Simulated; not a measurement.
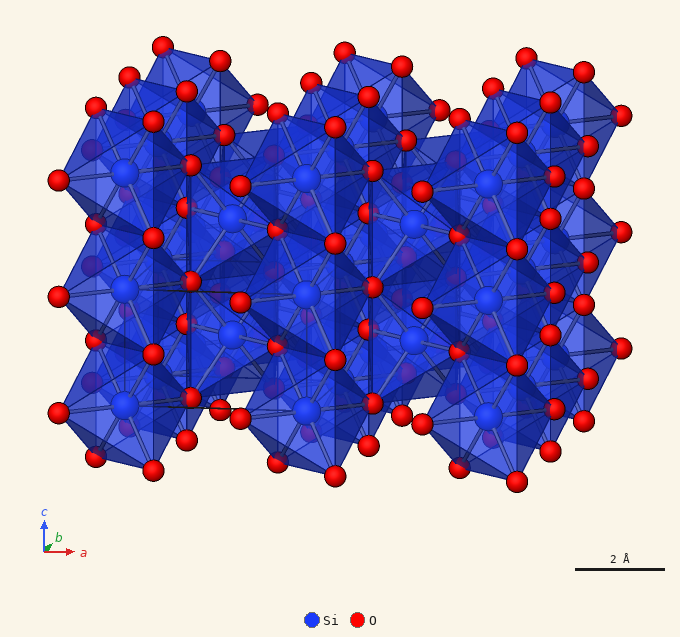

Figure 1. The structure (polyhedral view of the cell of the calculation, repeated 2 × 2 × 2, seen slightly off an axis; polyhedra are completed across the faces of the cell). An atom can appear more than once, as a periodic image.

**Run report: SiO₂, single-point calculation**

The run: single-point calculation of SiO₂ (6 atoms in the cell). Method and program: DFT PBE, scalar-relativistic, plane waves, PAW, no spin polarisation.

The structure derives from an entry of the Crystallography Open Database. Figures and captions count atoms from 1; the log counts them from 0 in places.

**Input file**
```yaml
crystal:
  lattice:
    - [4.1801000291, 0.0, 0.0]
    - [0.0, 4.1801000291, 0.0]
    - [0.0, 0.0, 2.6678000186]
  atoms:
    - { symbol: Si, position: [0.0, 0.0, 0.0] }
    - { symbol: Si, position: [0.5, 0.5, 0.5] }
    - { symbol: O, position: [0.3067, 0.3067, 0.0] }
    - { symbol: O, position: [0.1933, 0.8067, 0.5] }
    - { symbol: O, position: [0.6933, 0.6933, 0.0] }
    - { symbol: O, position: [0.8067, 0.1933, 0.5] }
basis:
  ecutwfc: 420
  ecutrho_ratio: 4
kpoints:
  mp_grid: { grid: [6, 6, 8] }
hamiltonian:
  xc: pbe
scf:
  occupations: { method: gaussian, width: 0.05 }
output:
  forces: true
  stress: true
  eigenvalues: true
```

Hardware: 4 threads of Arm Neoverse V2, 24 GiB of memory available, shared host.

Command:
```bash
dft run input.yaml --threads 4 --pin off --max-ram 8192MiB --backend cpu --events-out ev --progress --plain --runs-dir out
```

**Log**
```
Engine: dft, aarch64-unknown-linux-gnu
Pseudopotentials: kind: paw
Pseudopotential: Si, paw, valence charge 4, recommended cutoff 420 eV (normal), Si.paw
Pseudopotential: O, paw, valence charge 6, recommended cutoff 420 eV (normal), O.paw
Functional definition: PBE
  parameter kappa = 0.804
  parameter beta = 0.06672455060314922
  exchange = pbe_x(kappa = kappa, mu = beta*pi^2/3)
  correlation = pbe_c(beta = beta)
Crystal: 6 atoms, lattice volume = 46.615 Å³
Basis set: ecut = 420 eV, 913 PW (Γ), exchange–correlation on 60×60×36 points (8 copies of the dense FFT grid, shifted against one another)
Bands: 22, of which v1, the nominal top of the filled ones, is band 16 counted from 1 (15 counted from 0)
Symmetry: 16 space group operations
Space group: P42/mnm (ITA 136), of the structure as read, at distance tolerance 3.6e-5 Å
k-points: 50 of 288
Non-local potential: Si, projectors of the file, l = 0: 2, l = 1: 2, l = 2: 2
Non-local potential: O, projectors of the file, l = 0: 2, l = 1: 2, l = 2: 1
PAW form: soft (Blöchl's): semilocal exchange-correlation on the pseudo side does not see the compensation charge
PAW one-centre angular grid: Si, 110 points (default); XC on 64 Gauss nodes
PAW one-centre angular grid: O, 110 points (default); XC on 64 Gauss nodes
Initial density: superposition of atomic densities (neutral atoms: chi_scale 0, normalization atom), corrected by the library's trained network
Initial wavefunctions: pseudopotential atomic-orbital guess
Functional: x = pbe(κ = 0.804, μ = 0.2195149727645171), c = pbe(β = 0.06672455060314922)
SCF iter   1: F=—  HF=-3546.964542 eV  |F-HF|=—  |Δ(HF+E_count)|=         —  Δρ=3.27e-3  dr2=1.85e-3  ethr=1.77e-3  ⟨swp⟩=6.0  Hψ=6032  notcnv=0  defer=1
preconditioner: auto → none  [insulator: Δε(μ)=5.630 eV  Ē_g=18.819 eV  σ=0.050 eV  W_gap=1.00  n_scr=10 (ndim 8)  ℏωp=30.8 eV  f_vac=0.000  D(μ)=0.00/eV (n_scr^D=0)  ε∞_Penn≈3.7]
SCF iter   2: F=—  HF=-3546.965164 eV  |F-HF|=—  |Δ(HF+E_count)|=   6.21e-4  Δρ=1.57e-3  dr2=3.81e-4  ethr=5.78e-6  ⟨swp⟩=2.0  Hψ=2243  notcnv=0  defer=1
SCF iter   3: F=—  HF=-3546.965236 eV  |F-HF|=—  |Δ(HF+E_count)|=   7.23e-5  Δρ=6.84e-4  dr2=5.85e-5  ethr=1.19e-6  ⟨swp⟩=2.0  Hψ=1605  notcnv=0
automatic band count: iteration 3 solves 21 bands in place of 22: the levels show a gap, and the empty bands left out lie too high to hold charge; the band table lists the bands solved (type scf.n_extra_bands for more)
SCF iter   4: F=—  HF=-3546.965215 eV  |F-HF|=—  |Δ(HF+E_count)|=   2.10e-5  Δρ=9.19e-5  dr2=2.39e-6  ethr=1.83e-7  ⟨swp⟩=2.0  Hψ=1816  notcnv=0
SCF iter   5: F=—  HF=-3546.965215 eV  |F-HF|=—  |Δ(HF+E_count)|=   2.51e-7  Δρ=3.10e-5  dr2=3.03e-7  ethr=7.47e-9  ⟨swp⟩=2.0  Hψ=1776  notcnv=0
SCF iter   6: F=-3546.965215 eV  HF=-3546.965215 eV  |F-HF|=1.11e-8  |Δ(HF+E_count)|=   7.37e-8  Δρ=8.18e-6  dr2=1.89e-8  ethr=3.13e-10  ⟨swp⟩=6.8  Hψ=4446  notcnv=0
SCF 1 converged in 6 iterations: F = -3546.965215 eV  dr2 = 1.89e-8
  greatest PAW one-centre occupation: 0.861 electrons in one spin orbital (limit 2), on the O atom at site 5 (counted from 0), in its partial waves of l = 0
SCF converged after 6 iterations
Free energy (F): -3546.965215 eV
Harris-Foulkes:  -3546.965215 eV  (|F-HF|=1.11e-8)
Internal energy: -3546.965215 eV  (E = F + TS)
E sigma→0 (E₀):  -3546.965215 eV
Fermi energy:    13.378998 eV
--- Per-component energies (eV) ---
  E_band       = 66.149178
  E_kinetic    = 816.174500
  E_local      = -1220.894818  (includes V_loc(G=0)·N_el)
  E_nonlocal   = 236.733238
  E_hartree    = 433.661520
  E_xc         = -412.468711
  E_vxc        = -480.312416  (∫ρ·V_xc dr)
  E_paw        = -1662.034281  (= ΣΔE_a)
  E_vpaw       = -152.888186  (= ΣTr[D̂ρ^β])
  E_aug_tail   = 0.010142  (compensation charges beyond the density's cutoff)
  E_ewald      = -1738.146807
  E_smearing   = -0.000000  (= −TS)
  E_closure    = -0.000000  (closes the sum)
  Σ components = -3546.965215   (vs F -3546.965215, Δ=0.00e0)
--- Forces (eV/Å), atoms counted from 1 ---
  atom   1  Si     0.00000000     0.00000000     0.00000000
  atom   2  Si     0.00000000    -0.00000000     0.00000000
  atom   3  O     -0.15989573    -0.15989573     0.00000000
  atom   4  O      0.15989573    -0.15989573     0.00000000
  atom   5  O      0.15989573     0.15989573     0.00000000
  atom   6  O     -0.15989573     0.15989573     0.00000000
  max |Σ_I F_I| component: 8.33e-17 eV/Å
--- Stress (GPa, compression-positive) ---
       10.647253       0.000000       0.000000
        0.000000      10.647253       0.000000
        0.000000       0.000000      11.267959
  P = ⅓ Tr σ = 10.8542 GPa (108.542 kbar)
--- Band table (eV; the first three rows and the last of 50) ---
  k-point 0: bands = ["-11.9869", "-8.3504", "-8.3504", "-8.1549", "-0.2558", "4.1718", "4.1718", "4.3481", "5.1750", "5.4623", "7.4350", "7.4350", "8.0282", "9.6970", "9.6970", "10.5657", "16.1923", "17.2736", "19.1119", "19.1119", "21.7755"]
  k-point 1: bands = ["-11.7795", "-8.2454", "-8.2454", "-8.1311", "-0.1806", "4.3461", "4.3461", "4.5754", "4.6168", "5.1647", "6.7501", "6.7501", "7.3163", "9.5446", "9.5446", "10.3791", "16.9269", "18.3636", "19.9987", "19.9987", "21.0086"]
  k-point 2: bands = ["-11.1844", "-8.1677", "-7.9753", "-7.9753", "-0.0196", "3.7768", "4.0597", "4.8278", "4.8278", "5.2365", "5.3611", "5.3611", "6.1592", "9.0640", "9.0640", "9.7843", "18.1032", "20.4218", "20.7929", "21.8646", "21.8646"]
  k-point 49: bands = ["-8.9679", "-8.9679", "-7.7715", "-7.7715", "-0.1846", "-0.1846", "2.4093", "2.4093", "6.0231", "6.0231", "6.1320", "6.1320", "8.7911", "8.7911", "9.0228", "9.0228", "17.8238", "17.8238", "21.5714", "21.5714", "22.3381"]
```

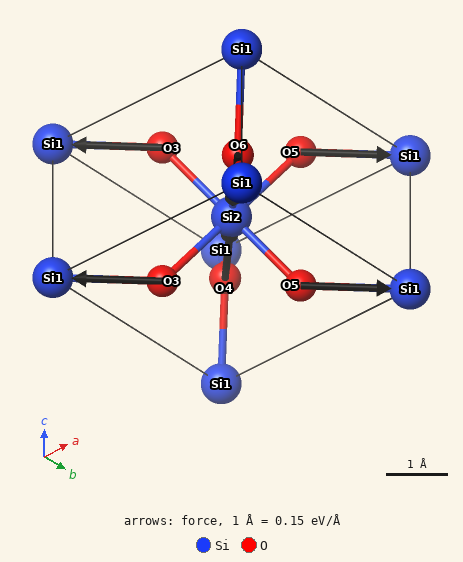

Figure 2. Forces on the atoms as black arrows (ball-and-stick view of the cell of the calculation, seen at an oblique angle; atoms are numbered from 1 in the order of the input). The largest act on all 4 O atoms (0.23 eV/Å). The geometry is not a stationary point of this energy.

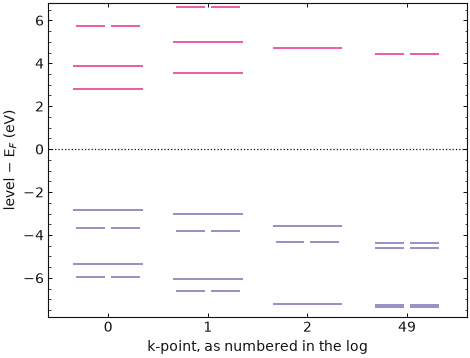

Figure 3. Kohn–Sham levels near the Fermi level (dotted) at the few k-points that the log prints; levels within 0.02 eV of each other stand side by side. Among these points the highest filled and lowest empty levels are 5.63 eV apart, which is the gap on the mesh.

**Summary**

| quantity | value |
| --- | --- |
| outcome | converged |
| space group (tolerance 0.01 Å) | P4₂/mnm (136) |
| electrons treated | 32 |
| free energy | −3546.9652 eV |
| Fermi energy | 13.379 eV |
| gap on the k-point mesh | 5.63 eV |
| pressure | 10.85 GPa |
| largest force (length of the vector) | 0.226 eV/Å |
| wall time | 0.75 s (CPU time 2.6 s) |
| peak memory | 0.34 GiB |

The cell is under a pressure of 10.9 GPa at this level, so it is not at its equilibrium volume.
